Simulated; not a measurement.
# Ge (Imma): band structure from a Python script

Does Ge (Imma) have a gap, and where are its band edges? Wanted for Ge (Imma): a band structure.

Program: the Python package of the program. Level of theory: DFT r2SCAN, plane waves, PAW. These are calculated values, not measurements.

### Step 1. The structure

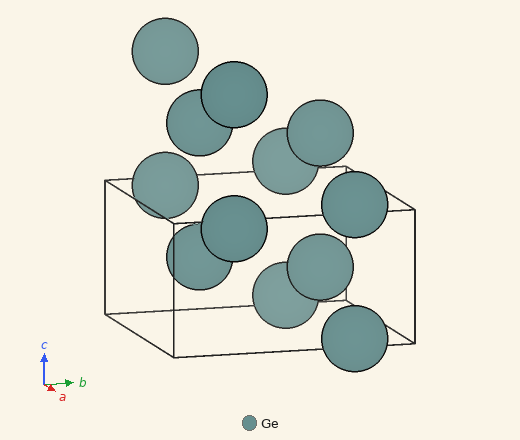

The starting structure, viewed slightly off an axis; germanium teal. 1×1×2 cells are drawn. The cell is the conventional one. Atoms on cell faces are repeated.

The script holds or builds the structure itself.

### Step 2. Script

Input file ge_bands.py:

```python
import warnings

import dft
import numpy as np

warnings.simplefilter("ignore", dft.DeckWarning)

lattice = dft.Lattice.of(
    (-2.495898, 2.650863, 1.436947),
    (2.495898, -2.650863, 1.436947),
    (2.495898, 2.650863, -1.436947),
)
sites = [
    ("Ge", (0.185943, 0.935943, 0.25)),
    ("Ge", (0.814057, 0.064057, 0.75)),
]
system = dft.Crystal(lattice=lattice)
for symbol, position in sites:
    system = system.atom(symbol, position)

path = [
    ("G", (0.0, 0.0, 0.0)),
    ("R", (0.0, 0.5, 0.0)),
    ("W", (0.25, 0.25, 0.25)),
    ("S", (0.5, 0.0, 0.0)),
    ("G", (0.0, 0.0, 0.0)),
    ("T", (0.0, 0.0, 0.5)),
    ("W", (0.25, 0.25, 0.25)),
]
calc = (
    system.calculation()
    .functional("r2scan")
    .pseudopotentials("paw")
    .kpoints(density=5.1)
    .occupations("Gaussian")
    .band_structure([point for _, point in path], intervals=10)
    .scf(extra_bands=8)
)
def show(event):
    row = event["data"]
    if event["event"] == "scf_iter" and row.get("harris_foulkes_ev") is not None:
        print(f"  iteration {row['iter']:3d}  Harris-Foulkes {row['harris_foulkes_ev']:.5f} eV  residual {row['dr2_ev']:.2e}")


out = calc.session().plan().execute(on_event=show)
report = out.report

print("%-22s %14.5f eV" % ("F = E - TS", report["free_energy_ev"]))
print("%-22s %14.5f eV" % ("E", report["internal_energy_ev"]))
print("%-22s %14.5f eV" % ("Harris-Foulkes", report["harris_foulkes_ev"]))
print("%-22s %14.5f eV" % ("Fermi level", report["fermi_energy_ev"]))

terms = report["components"]
print({name: round(terms[name], 3) for name in ("e_kinetic", "e_hartree", "e_xc", "e_local", "e_nonlocal", "e_ewald", "e_paw") if name in terms})

for term in (dft.EnergyTerm.SMEARING, dft.EnergyTerm.DISPERSION):
    print(f"F without {term.name.lower()}: {dft.free_energy_without(report, term):.5f} eV")

bands = out.band_structure()
fermi = bands.fermi_energy_ev
print(f"zero of the bands: {fermi:.3f} eV, the Fermi level found on the SCF mesh")
for spin, channel in enumerate(bands.channels):
    levels = channel.eigenvalues_ev - fermi
    crossing = [b for b in range(levels.shape[1]) if levels[:, b].min() < 0 < levels[:, b].max()]
    print(f"channel {spin}: bands that cross the Fermi level on this path:", [b + 1 for b in crossing] or "none")
    shown = crossing or sorted(np.argsort(np.abs(levels).min(axis=0))[:2])
    for k, row in zip(bands.kpoints_frac, levels[:, shown]):
        print(f"{k[0]:7.3f} {k[1]:7.3f} {k[2]:7.3f}  ", " ".join(f"{e:8.3f}" for e in row))
```

### Step 3. Launch

The run is started by

```console
$ python ge_bands.py
```

Log (excerpt; [...] marks lines left out):

```text
  iteration   1  Harris-Foulkes -8605.04383 eV  residual 5.44e-03
  iteration   2  Harris-Foulkes -8605.06657 eV  residual 1.01e-03
  iteration   3  Harris-Foulkes -8605.06705 eV  residual 4.95e-04
  iteration   4  Harris-Foulkes -8605.06726 eV  residual 1.05e-04
  iteration   5  Harris-Foulkes -8605.06731 eV  residual 5.37e-06
  iteration   6  Harris-Foulkes -8605.06731 eV  residual 8.58e-08
  iteration   7  Harris-Foulkes -8605.06731 eV  residual 7.09e-10
F = E - TS                -8605.06731 eV
E                         -8605.06463 eV
[...]
Fermi level                  10.68715 eV
{'e_kinetic': 220.372, 'e_hartree': 1897.672, 'e_xc': -137.938, 'e_local': -4331.57, 'e_nonlocal': 835.418, 'e_ewald': -3023.322, 'e_paw': -4063.525}
F without smearing: -8605.06463 eV
F without dispersion: -8605.06731 eV
zero of the bands: 10.687 eV, the Fermi level found on the SCF mesh
channel 0: bands that cross the Fermi level on this path: [13, 14, 15]
  0.000   0.000   0.000     -2.568   -2.067    3.943
  0.000   0.050   0.000     -2.243   -2.085    4.067
  0.000   0.100   0.000     -2.130   -1.544    4.427
  0.000   0.150  -0.000     -2.180   -0.677    4.369
  0.000   0.200   0.000     -2.214    0.261    2.657
  0.000   0.250   0.000     -2.215    0.671    1.173
  0.000   0.300  -0.000     -2.180   -0.854    0.431
  0.000   0.350   0.000     -2.353   -2.113   -0.534
  0.000   0.400   0.000     -3.424   -2.033   -1.415
[...]
  0.450   0.050   0.050     -2.656   -2.007   -0.028
  0.475   0.025   0.025     -2.210   -1.759   -0.572
  0.500   0.000   0.000     -1.969   -1.665   -0.846
  0.450   0.000   0.000     -2.256   -1.170   -0.985
  0.400   0.000  -0.000     -2.333   -1.293   -0.397
  0.350   0.000   0.000     -1.875   -1.628    0.514
  0.300   0.000   0.000     -1.926   -0.842    1.494
  0.250   0.000   0.000     -2.163    0.383    1.381
  0.200   0.000   0.000     -2.338    0.148    2.340
  0.150   0.000   0.000     -2.454   -0.629    3.952
  0.100   0.000  -0.000     -2.523   -1.329    4.373
  0.050   0.000  -0.000     -2.558   -1.855    4.051
  0.000   0.000   0.000     -2.568   -2.067    3.943
  0.000   0.000   0.050     -2.382   -1.910    4.088
  0.000   0.000   0.100     -2.194   -1.459    4.518
  0.000  -0.000   0.150     -2.020   -0.946    5.207
  0.000   0.000   0.200     -1.803   -0.459    4.814
  0.000   0.000   0.250     -1.532    0.006    4.030
  0.000  -0.000   0.300     -1.207    0.468    3.271
  0.000   0.000   0.350     -0.826    0.945    2.547
  0.000   0.000   0.400     -0.391    1.448    1.864
  0.000   0.000   0.450      0.097    1.227    1.984
  0.000   0.000   0.500      0.637    0.637    2.559
  0.025   0.025   0.475      0.662    0.662    2.591
  0.050   0.050   0.450      0.724    0.724    2.677
  0.075   0.075   0.425      0.755    0.755    2.753
  0.100   0.100   0.400      0.537    0.537    2.607
  0.125   0.125   0.375     -0.206   -0.206    2.523
  0.150   0.150   0.350     -1.266   -1.266    2.757
  0.175   0.175   0.325     -2.366   -2.366    3.141
  0.200   0.200   0.300     -3.378   -3.378    3.563
  0.225   0.225   0.275     -4.181   -4.181    3.913
  0.250   0.250   0.250     -4.524   -4.524    4.055
```

Wall time 33 s (1 thread of Arm Neoverse V2, shared host); peak memory 0.67 GiB.

### Step 4. What the engine kept of the run

From the engine's report, whether the script printed it or not:

```
                                                                  item        value
                                                     SCF cycles in all            7
                                                       k-points solved          343
                                                           plane waves          953
                                                                 bands           22
                                                     valence electrons           28
                                                      free energy (eV)  -8605.06731
                                                      Fermi level (eV)       10.687
lowest empty less highest filled level on the mesh, by band count (eV)       -5.736
```

### Step 5. Band structure

The run's results hold a band table, bands.tsv.

bands.tsv at the labelled points (eV, zero at the Fermi level; the bands nearest the Fermi level):

```tsv
point	band 11	band 12	band 13	band 14	band 15	band 16	band 17	band 18
Γ	-13.72	-3.84	-2.57	-2.07	3.94	7.32	7.58	8.32
R	-8.52	-6.15	-3.48	-2.46	-1.94	3.57	4.25	6.94
W	-7.25	-7.25	-4.52	-4.52	4.06	4.06	5.47	5.47
S	-8.37	-7.26	-1.97	-1.67	-0.85	1.66	3.42	4.61
Γ	-13.72	-3.84	-2.57	-2.07	3.94	7.32	7.58	8.32
T	-10.84	-10.84	0.64	0.64	2.56	2.56	7.17	7.17
W	-7.25	-7.25	-4.52	-4.52	4.06	4.06	5.47	5.47
```

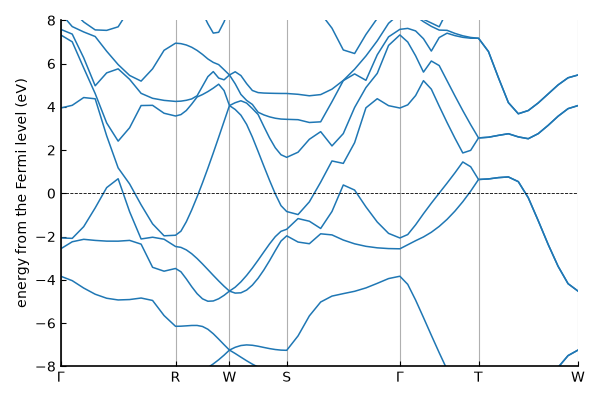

Bands along the path. Deeper bands lie below the window drawn.

### Step 6. Again, from the shell

The engine's input of that run, saved to a file, gives the whole log.

Input file input.yaml:

```yaml
crystal:
  lattice:
    - [-2.495898, 2.650863, 1.436947]
    - [2.495898, -2.650863, 1.436947]
    - [2.495898, 2.650863, -1.436947]
  atoms:
    - { symbol: Ge, position: [0.185943, 0.935943, 0.25] }
    - { symbol: Ge, position: [0.814057, 0.064057, 0.75] }
kpoints:
  mp_grid: { kspacing: 0.1960784313725 }
  band_path:
    path:
      - [0.0, 0.0, 0.0]
      - [0.0, 0.5, 0.0]
      - [0.25, 0.25, 0.25]
      - [0.5, 0.0, 0.0]
      - [0.0, 0.0, 0.0]
      - [0.0, 0.0, 0.5]
      - [0.25, 0.25, 0.25]
    npoints: 10
hamiltonian:
  xc: r2scan
  pseudopotentials: { kind: paw }
scf:
  n_extra_bands: 8
  occupations: { method: gaussian }
```

The run is started by

```console
$ dft run input.yaml --threads 1 --pin off --max-ram 3072MiB --backend cpu --events-out ev --progress --plain --runs-dir out
```

Log (excerpt; [...] marks lines left out):

```text
Warning: RAYON_NUM_THREADS=1 ignored (pool sized by the plan → 1); use --threads N
scf.n_extra_bands = 8 over 14 filled bands (N_el = 28.0): the run solves 22 bands
[...]
Pseudopotentials: kind: paw
Pseudopotential: Ge, paw, valence charge 14, recommended cutoff 500 eV (meta_gga), Ge.paw
Functional definition: r2SCAN
[...]
Crystal: 2 atoms, lattice volume = 38.029 Å³
Basis set: ecut = 500 eV, 953 PW (Γ), exchange–correlation on 120×120×120 points (64 copies of the dense FFT grid, shifted against one another)
Bands: 22, of which v1, the nominal top of the filled ones, is band 14 counted from 1 (13 counted from 0)
Symmetry: 8 space group operations
Space group: Imma (ITA 74), of the structure as read, at distance tolerance 3.4e-5 Å
k-points: 343 of 2197
[...]
SCF iter   1: F=—  HF=-8605.043830 eV  |F-HF|=—  |Δ(HF+E_count)|=         —  Δρ=6.70e-3  dr2=5.44e-3  dr2_τ=1.46e-3  ethr=1.77e-3  ⟨swp⟩=5.2  Hψ=34470  notcnv=0  defer=333
[...]
SCF iter   7: F=-8605.067308 eV  HF=-8605.067308 eV  |F-HF|=4.55e-11  |Δ(HF+E_count)|=   1.45e-8  Δρ=1.44e-6  dr2=7.09e-10  dr2_τ=9.93e-12  ethr=3.06e-10  ⟨swp⟩=1.9  Hψ=21243  notcnv=0
[...]
NSCF: frozen V_eff on 61 k-points
SCF converged after 7 iterations
Free energy (F): -8605.067308 eV
[...]
E sigma→0 (E₀):  -8605.065967 eV
Entropy (-TS):   -0.002683 eV (-1.341 meV/atom)
Fermi energy:    10.687147 eV
[...]
--- Band table (eV; the first three rows and the last of 343) ---
  k-point 0: bands = ["-14.7408", "-14.6600", "-14.6565", "-14.6518", "-14.6174", "-14.5756", "-14.5149", "-14.5077", "-14.4784", "-14.4082", "-3.0364", "6.8501", "8.1188", "8.6199", "14.6297", "18.0095", "18.2677", "19.0107", "19.3519", "21.8174", "23.9381", "24.9631"]
[...]
```

Wall time 33 s (1 thread of Arm Neoverse V2, shared host); peak memory 0.59 GiB.

Script and command line differ by 0.000 meV in the energy.

### Step 7. Outcome

```
         quantity                               value
      free energy  -8605.0673 eV (-4302.5337 eV/atom)
bands on the path               cross the Fermi level
```

**Reading.** The path shows bands through the Fermi level: a metal at this level of theory. Caveats:
- The energy terms are those on the plane-wave grid, with the one-centre PAW part apart; the terms shown are only some of the summands, so they needn't add up to F.
- An absolute Fermi energy rests on an arbitrary zero of the periodic potential and has no direct meaning.
- This isn't the structure that Ge takes at ambient conditions.
- Levels are Kohn-Sham eigenvalues on this mesh, without spin-orbit coupling. Whether this is the phase that is stable at ambient conditions was not tested.
